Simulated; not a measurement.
# Atoms in Na₂RuO₃

Na₂RuO₃, monoclinic, space group C2/m (No. 12); a = 5.422 Å, b = 9.404 Å, c = 5.593 Å and β = 109.5°. This is the relaxed structure, by PBEsol.

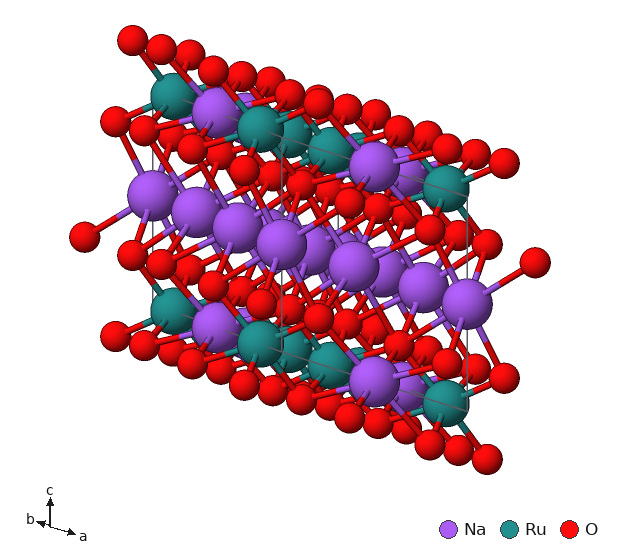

Atoms beyond the cell are drawn where they complete the neighbours of those inside.

**How many O atoms surround each Na, and how far away?** Six O, 2.23–2.55 Å away.

**By how many O atoms is Ru surrounded, and in which shape?** Six O, at the corners of a distorted octahedron, 1.98–2.05 Å away.

**And seen from O: to which atoms is it bound?** To four Na and two Ru.

Measured cost: 20 min on 4 threads of Arm Neoverse V1, shared host (cell relaxation, PBEsol, spin-polarised, Na2RuO3, 12 atoms, k-mesh 10×10×8, cutoff 420 eV).
